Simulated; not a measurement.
**Single-point calculation, with input and output: BaTiO$_{3}$**

The run: single-point calculation of BaTiO$_{3}$ (5 atoms in the cell). Method and program: DFT PBEsol, scalar-relativistic, plane waves, PAW, spin-polarised.

The structure derives from an entry of the Crystallography Open Database.

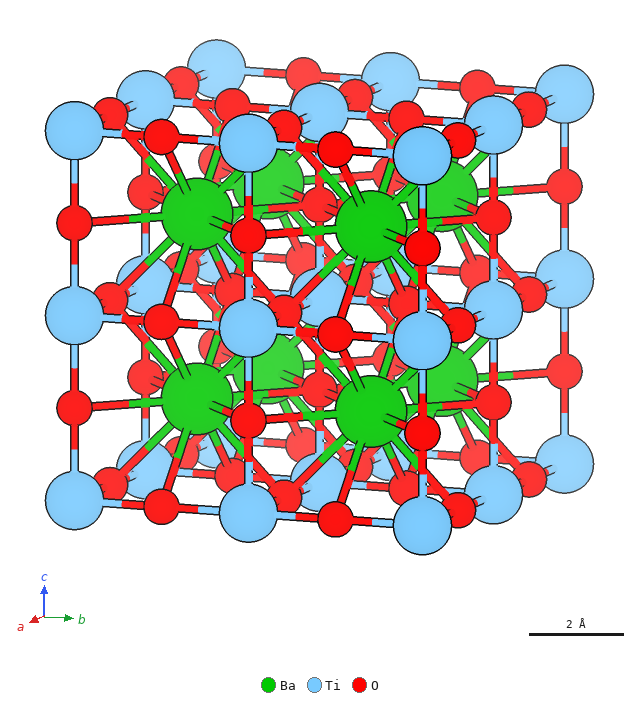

**Figure 1.** The structure (ball-and-stick view of the cell of the calculation, repeated 2 × 2 × 2, seen slightly off an axis). An atom can appear more than once, as a periodic image.

**Key numbers**

- outcome: converged
- space group (tolerance 0.01 Å): Pm-3m (221)
- electrons treated: 40
- free energy: −10027.4203 eV
- Fermi energy: 10.997 eV
- gap on the k-point mesh: 1.74 eV
- net moment of the cell: 0.00 μB
- integrated absolute moment: 0.00 μB
- pressure: −4.57 GPa
- largest force (length of the vector): under 0.001 eV/Å
- hardware: 4 threads of AMD EPYC (Zen 5), 32 GiB of memory available, shared host
- wall time: 0.7 s (CPU time 2.1 s)
- peak memory: 0.42 GiB

**Remarks**

The program warns: some starting moments were not kept.

**The input**
```yaml
crystal:
  lattice:
    - [4.006, 0.0, 0.0]
    - [0.0, 4.006, 0.0]
    - [0.0, 0.0, 4.006]
  atoms:
    - { symbol: Ba, position: [0.5, 0.5, 0.5] }
    - { symbol: Ti, position: [0.0, 0.0, 0.0], spin: 1.0 }
    - { symbol: O, position: [0.5, 0.0, 0.0] }
    - { symbol: O, position: [0.0, 0.5, 0.0] }
    - { symbol: O, position: [0.0, 0.0, 0.5] }
basis:
  ecutwfc: 420
kpoints:
  mp_grid: { grid: [4, 4, 4] }
hamiltonian:
  xc: pbesol
scf:
  occupations: { method: gaussian, width: 0.1 }
  lower_state_search: "off"
output:
  forces: true
  stress: true
  eigenvalues: true
  populations: true
magnetization:
  spin_polarized: true
```

Launch command:
```bash
dft run input.yaml --threads 4 --pin off --max-ram 11264MiB --backend cpu --events-out ev --progress --plain --runs-dir out
```

**Log**
```
Engine: dft, x86_64-unknown-linux-gnu
Pseudopotentials: kind: paw
Pseudopotential: Ba, paw, valence charge 10, recommended cutoff 420 eV (normal), Ba.paw
Pseudopotential: Ti, paw, valence charge 12, recommended cutoff 420 eV (normal), Ti.paw
Pseudopotential: O, paw, valence charge 6, recommended cutoff 420 eV (normal), O.paw
Functional definition: PBEsol
  exchange = pbesol_x
  correlation = pbesol_c
Crystal: 5 atoms, lattice volume = 64.288 Å³
Basis set: ecut = 420 eV, 1237 PW (Γ), exchange–correlation on 54×54×54 points (8 copies of the dense FFT grid, shifted against one another)
Bands: 26, of which v1, the nominal top of the filled ones, is band 20 counted from 1 (19 counted from 0)
Symmetry: 48 space group operations
Space group: Pm-3m (ITA 221), of the structure as read, at distance tolerance 4.0e-5 Å
Magnetic group: BNS 221.92 (UNI 1594), of the structure as read, at distance tolerance 4.0e-5 Å
k-points: 10 of 64
Non-local potential: Ba, projectors of the file, l = 0: 3, l = 1: 2, l = 2: 2, l = 3: 2
Non-local potential: Ti, projectors of the file, l = 0: 3, l = 1: 2, l = 2: 3, l = 3: 1
Non-local potential: O, projectors of the file, l = 0: 2, l = 1: 2, l = 2: 1
PAW form: soft (Blöchl's): semilocal exchange-correlation on the pseudo side does not see the compensation charge
PAW frozen core: Ba, regenerated for the run's functional, and the local potential with it (the file was generated under x = pbe(κ = 0.804, μ = 0.2195149727645171), c = pbe(β = 0.06672455060314922))
PAW frozen core: Ti, regenerated for the run's functional, and the local potential with it (the file was generated under x = pbe(κ = 0.804, μ = 0.2195149727645171), c = pbe(β = 0.06672455060314922))
PAW frozen core: O, regenerated for the run's functional, and the local potential with it (the file was generated under x = pbe(κ = 0.804, μ = 0.2195149727645171), c = pbe(β = 0.06672455060314922))
PAW one-centre angular grid: Ba, 194 points (default); XC on 64 Gauss nodes
PAW one-centre angular grid: Ti, 590 points (default); XC on 64 Gauss nodes
PAW one-centre angular grid: O, 110 points (default); XC on 64 Gauss nodes
Initial density: superposition of atomic densities (chi_scale 0.1, normalization cell, long waves kept (reshape's long-wave potential 0.00 eV rms))
Starting moments: Σ|m| = 1 μB on 1 of 5 sites
Initial wavefunctions: pseudopotential atomic-orbital guess
Functional: x = pbesol(κ = 0.804, μ = 0.12345679012345678), c = pbesol(β = 0.046)
SCF iter   1: F=—  HF=-10027.768873 eV  |F-HF|=—  |Δ(HF+E_count)|=         —  Δρ=5.13e-2 (↑5.13e-2 ↓3.17e-2)  dr2=2.18e0  dr2_m=5.87e-1  M=0.000 μB ∫|m|=0.219 μB  β_m=0.30  ethr=3.10e-3  ⟨swp⟩=7.0  Hψ=2708  notcnv=0
preconditioner: auto → Resta (q_TF=auto, 2.521 Å⁻¹)  ε∞=5.6  [insulator: Δε(μ)=1.837 eV  Ē_g=11.791 eV  σ=0.100 eV  W_gap=1.00  n_scr=18 (ndim 8)  ℏωp=25.4 eV  f_vac=0.000  D(μ)=0.00/eV (n_scr^D=0)  ε∞_Penn≈5.6]
spin=Collinear: Resta preconditioning applied to the charge; magnetization (m = ρ↑ − ρ↓) channel mixes plain (no charge-response kernel on spin).
SCF iter   2: F=—  HF=-10027.525763 eV  |F-HF|=—  |Δ(HF+E_count)|=   2.43e-1  Δρ=3.38e-2 (↑3.38e-2 ↓2.33e-2)  dr2=9.55e-1  dr2_m=3.04e-1  M=0.000 μB ∫|m|=0.187 μB  β_m=0.30  ethr=3.10e-3  ⟨swp⟩=2.2  Hψ=806  notcnv=0  defer=35
SCF iter   3: F=—  HF=-10027.386965 eV  |F-HF|=—  |Δ(HF+E_count)|=   1.39e-1  Δρ=2.01e-2 (↑1.38e-2 ↓2.01e-2)  dr2=8.82e-2  dr2_m=1.53e-1  M=0.000 μB ∫|m|=0.170 μB  β_m=0.30  ethr=2.39e-3  ⟨swp⟩=3.2  Hψ=1031  notcnv=0  defer=35
SCF iter   4: F=—  HF=-10027.393396 eV  |F-HF|=—  |Δ(HF+E_count)|=   6.43e-3  Δρ=1.28e-2 (↑1.28e-2 ↓1.17e-2)  dr2=1.60e-2  dr2_m=8.51e-2  M=0.000 μB ∫|m|=0.130 μB  β_m=0.30  ethr=2.21e-4  ⟨swp⟩=2.0  Hψ=1040  notcnv=0  defer=34
SCF iter   5: F=—  HF=-10027.404843 eV  |F-HF|=—  |Δ(HF+E_count)|=   1.14e-2  Δρ=9.50e-3 (↑9.50e-3 ↓8.38e-3)  dr2=2.20e-3  dr2_m=4.63e-2  M=0.000 μB ∫|m|=0.105 μB  β_m=0.30  ethr=4.00e-5  ⟨swp⟩=2.1  Hψ=822  notcnv=0  defer=34
SCF iter   6: F=—  HF=-10027.411768 eV  |F-HF|=—  |Δ(HF+E_count)|=   6.93e-3  Δρ=6.67e-3 (↑6.67e-3 ↓6.57e-3)  dr2=6.57e-4  dr2_m=2.55e-2  M=0.000 μB ∫|m|=0.084 μB  β_m=0.30  ethr=5.50e-6  ⟨swp⟩=1.9  Hψ=682  notcnv=0  defer=34
SCF iter   7: F=—  HF=-10027.415959 eV  |F-HF|=—  |Δ(HF+E_count)|=   4.19e-3  Δρ=4.93e-3 (↑4.93e-3 ↓4.89e-3)  dr2=8.43e-6  dr2_m=1.42e-2  M=0.000 μB ∫|m|=0.068 μB  β_m=0.30  ethr=1.64e-6  ⟨swp⟩=2.1  Hψ=839  notcnv=0  defer=34
Mixer restart at iter 7: flushing history
spin-set hold released at iteration 7 (site moments contracting): the magnetisation degrees of freedom join the quasi-Newton model from the next iteration; the mixer history was flushed
SCF iter   8: F=—  HF=-10027.418080 eV  |F-HF|=—  |Δ(HF+E_count)|=   2.12e-3  Δρ=3.71e-3 (↑3.71e-3 ↓3.65e-3)  dr2=6.37e-6  dr2_m=7.98e-3  M=0.000 μB ∫|m|=0.055 μB  β_m=0.65  ethr=2.11e-8  ⟨swp⟩=2.7  Hψ=997  notcnv=0  defer=34
SCF iter   9: F=—  HF=-10027.420949 eV  |F-HF|=—  |Δ(HF+E_count)|=   2.87e-3  Δρ=4.06e-4 (↑3.01e-4 ↓4.06e-4)  dr2=1.26e-5  dr2_m=7.27e-5  M=0.000 μB ∫|m|=0.010 μB  β_m=0.82  ethr=1.59e-8  ⟨swp⟩=3.1  Hψ=1224  notcnv=0  defer=34
SCF iter  10: F=—  HF=-10027.420301 eV  |F-HF|=—  |Δ(HF+E_count)|=   6.48e-4  Δρ=2.70e-4 (↑2.70e-4 ↓8.42e-5)  dr2=6.89e-5  dr2_m=7.91e-6  M=0.000 μB ∫|m|=0.003 μB  β_m=0.78  ethr=1.59e-8  ⟨swp⟩=2.6  Hψ=981  notcnv=0  defer=34
SCF iter  11: F=—  HF=-10027.420297 eV  |F-HF|=—  |Δ(HF+E_count)|=   4.11e-6  Δρ=1.56e-4 (↑5.89e-5 ↓1.56e-4)  dr2=2.67e-5  dr2_m=2.20e-6  M=0.000 μB ∫|m|=0.002 μB  β_m=0.68  ethr=1.59e-8  ⟨swp⟩=2.2  Hψ=897  notcnv=0  defer=34
SCF iter  12: F=—  HF=-10027.420294 eV  |F-HF|=—  |Δ(HF+E_count)|=   2.71e-6  Δρ=6.66e-5 (↑2.52e-5 ↓6.66e-5)  dr2=4.66e-6  dr2_m=4.66e-7  M=0.000 μB ∫|m|=0.001 μB  β_m=0.80  ethr=1.59e-8  ⟨swp⟩=1.9  Hψ=649  notcnv=0  defer=34
SCF iter  13: F=—  HF=-10027.420293 eV  |F-HF|=—  |Δ(HF+E_count)|=   5.17e-7  Δρ=1.47e-5 (↑4.69e-6 ↓1.47e-5)  dr2=1.94e-7  dr2_m=2.39e-8  M=0.000 μB ∫|m|=0.000 μB  β_m=0.75  ethr=1.16e-8  ⟨swp⟩=2.0  Hψ=612  notcnv=0  defer=34
iter 14 did not close the SCF: its close was put off for a magnetic moment that had not settled (scf_convergence_deferred on its scf_iter line)
SCF iter  14: F=-10027.420293 eV  HF=-10027.420293 eV  |F-HF|=8.00e-10  |Δ(HF+E_count)|=   1.94e-8  Δρ=1.35e-6 (↑5.62e-7 ↓1.35e-6)  dr2=1.04e-9  dr2_m=2.84e-10  M=0.000 μB ∫|m|=0.000 μB  β_m=0.88  ethr=2.50e-10  ⟨swp⟩=10.2  Hψ=2456  notcnv=0
SCF iter  15: F=-10027.420293 eV  HF=-10027.420293 eV  |F-HF|=2.00e-11  |Δ(HF+E_count)|=  5.48e-10  Δρ=1.78e-7 (↑8.93e-8 ↓1.78e-7)  dr2=2.54e-11  dr2_m=4.35e-12  M=0.000 μB ∫|m|=0.000 μB  ethr=2.60e-12  ⟨swp⟩=1.0  Hψ=1242  notcnv=0
WARN: the starting moments were not kept: the SCF closed with an absolute magnetisation of 2.0e-6 μB, where they sum to 1 μB in size (1 site). That is at most 0.1 of that sum. Measured as dr2_m measures the in/out step, that magnetisation stands 9.7e-13 eV from none, at or under the dr2_threshold of 1.0e-7 eV: it is no larger than a step whose dr2_m would equal this threshold. The system may hold no moment; this SCF shows only that its start led to no more than that. To try another start: raise the starting moments (crystal.atoms[].spin, magnetization.per_species, magnetization.initial_magnetization, or on a non-collinear deck that types none of these the spinor_matrix: blocks that start its atoms; where the total moment is fixed, keep their sum and leave initial_magnetization as it is; typed ones take the place of any that the run laid by itself, positive ones on a crystal's lanthanoids without a Hubbard term where scf.initial_density.shell_occupations: [] is typed) or, if the notice of its spin-set hold's release reads "site moments contracting" or "site moments show no strong build", lengthen the hold (scf.mixing.spin_hold: { on: { confirm: 4 } }). Each may lead to a state that holds a moment. A second SCF, from the converged charge density, with the starting moments and any scf.initial_density.shell_occupations laid on it anew, would have followed, and was not run: the deck does not ask for one (magnetization.retry_lost_moments is false, the default). To let it run, set magnetization.retry_lost_moments: true and run the deck again, where that key's refused combinations let it; where memory then withholds it, that run's warning says so.
SCF 1 converged in 15 iterations: F = -10027.420293 eV  dr2 = 2.54e-11
  greatest PAW one-centre occupation: 0.999 electrons in one spin orbital (limit 2), on the Ti atom at site 1 (counted from 0), in its partial waves of l = 0
```

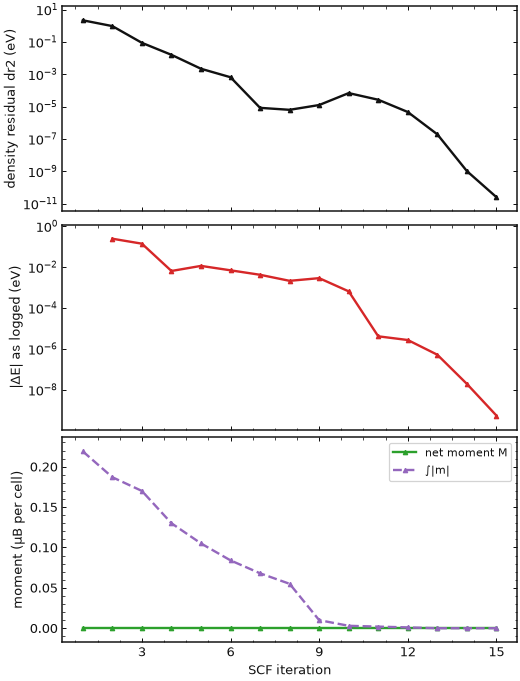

**Figure 2.** Convergence of the self-consistent field: density residual dr2, size of the energy change and magnetic moment against the SCF iteration. The residual comes down, with one marked jump up, by a factor of about 5, at step 10. The net moment stays at 0.0 μB per cell, and ∫|m| falls to zero.

```
SCF converged after 15 iterations
Magnetization: 0.0000 μB (20.0000 up, 20.0000 down)
Absolute magnetization: 0.0000 μB (∫|ρ↑−ρ↓|, with the PAW one-centre terms)
Spin contamination: 0.0000 ħ² per cell (⟨S²⟩ above its minimum at these occupations)
Per-site moments (μB) at R_I (Å): [(5.402436502599484e-8, 1.1684762782412403), (2.0014904687540231e-7, 0.8262375000000001), (-3.3789286994953065e-7, 0.8262375000000001), (-3.3789286978936477e-7, 0.8262375000000001), (-3.3789286980588445e-7, 0.8262375000000001)]
Free energy (F): -10027.420293 eV
Harris-Foulkes:  -10027.420293 eV  (|F-HF|=2.00e-11)
Internal energy: -10027.420293 eV  (E = F + TS)
E sigma→0 (E₀):  -10027.420293 eV
Fermi energy:    10.996757 eV
--- Per-component energies (eV) ---
  E_band       = -145.686332
  E_kinetic    = 966.042216
  E_local      = -2093.016565  (includes V_loc(G=0)·N_el)
  E_nonlocal   = 206.680773
  E_hartree    = 813.097793
  E_xc         = -485.823681
  E_vxc        = -542.529827  (∫ρ·V_xc dr)
  E_paw        = -6616.398595  (= ΣΔE_a)
  E_vpaw       = -309.065778  (= ΣTr[D̂ρ^β])
  E_aug_tail   = 0.007288  (compensation charges beyond the density's cutoff)
  E_ewald      = -2818.406203
  E_core_change = 0.396681  (= ΣΔE_core)
  E_smearing   = -0.000000  (= −TS)
  E_closure    = -0.000000  (closes the sum)
  Σ components = -10027.420293   (vs F -10027.420293, Δ=0.00e0)
--- Forces (eV/Å), atoms counted from 1 ---
  atom   1  Ba     0.00000000     0.00000000     0.00000000
  atom   2  Ti    -0.00000000    -0.00000000     0.00000000
  atom   3  O     -0.00000000    -0.00000000     0.00000000
  atom   4  O      0.00000000     0.00000000     0.00000000
  atom   5  O      0.00000000     0.00000000     0.00000000
  max |Σ_I F_I| component: 2.12e-29 eV/Å
--- Stress (GPa, compression-positive) ---
       -4.566530      -0.000000       0.000000
       -0.000000      -4.566530       0.000000
        0.000000      -0.000000      -4.566530
  P = ⅓ Tr σ = -4.5665 GPa (-45.665 kbar)
--- Band table (eV; the first three rows and the last of 20) ---
  k-point 0 ↑: bands = ["-46.1895", "-22.5210", "-22.5210", "-22.5210", "-14.4671", "-6.6360", "-5.9493", "-5.9493", "0.3374", "0.3374", "0.3374", "7.8405", "7.8405", "7.8405", "9.0016", "9.0016", "9.0016", "10.0184", "10.0184", "10.0184", "11.8684", "11.8684", "11.8684", "14.0921", "14.0921", "15.1616"]
  k-point 1 ↑: bands = ["-46.1891", "-22.5472", "-22.5200", "-22.5200", "-14.4063", "-6.7105", "-5.9324", "-5.8533", "0.4234", "0.4234", "0.5532", "6.9681", "7.6531", "7.6531", "8.5230", "8.5230", "8.5796", "8.9104", "9.6856", "9.6856", "11.9332", "12.8412", "12.8412", "14.0948", "15.2956", "16.1436"]
  k-point 2 ↑: bands = ["-46.1887", "-22.5731", "-22.5189", "-22.5189", "-14.3437", "-6.8696", "-5.9154", "-5.6442", "0.5143", "0.5143", "0.7645", "6.1375", "7.3626", "7.3626", "8.1880", "8.2261", "8.2908", "8.2908", "9.4446", "9.4446", "12.0008", "13.6308", "13.6308", "14.0972", "16.0922", "17.2242"]
  k-point 9 ↓: bands = ["-46.1870", "-22.5669", "-22.5669", "-22.5669", "-14.1970", "-5.7083", "-5.7083", "-5.7083", "-0.4023", "-0.4023", "-0.4023", "5.6220", "6.3057", "6.3057", "7.7688", "7.7688", "7.7688", "10.1250", "10.1250", "10.1250", "14.3151", "14.3151", "14.3151", "16.8563", "16.8563", "16.8563"]
--- Löwdin populations: 5 sites ---
  site symbol       q [e]    m [muB]
     0     Ba      8.2325     0.0000
     1     Ti     10.8004     0.0000
     2      O      6.8641    -0.0000
     3      O      6.8641    -0.0000
     4      O      6.8641    -0.0000
  spilling = 0.009372 (of n_electrons = 40.000000)
```

**File populations.tsv**
```
# site	symbol	l	j	q_up	q_dn
# orbitals = lowdin
# n_electrons = 40.000000
# spilling = 0.009372
0	Ba	0_5S	-	0.961862	0.961862
0	Ba	0_6S	-	0.180774	0.180774
0	Ba	1_5P	-	2.973593	2.973593
1	Ti	0_3S	-	0.955374	0.955374
1	Ti	0_4S	-	0.254106	0.254106
1	Ti	1_3P	-	2.994157	2.994157
1	Ti	2_3D	-	1.196553	1.196553
2	O	0_2S	-	0.897808	0.897808
2	O	1_2P	-	2.534237	2.534237
3	O	0_2S	-	0.897808	0.897808
3	O	1_2P	-	2.534237	2.534237
4	O	0_2S	-	0.897808	0.897808
4	O	1_2P	-	2.534237	2.534237
```
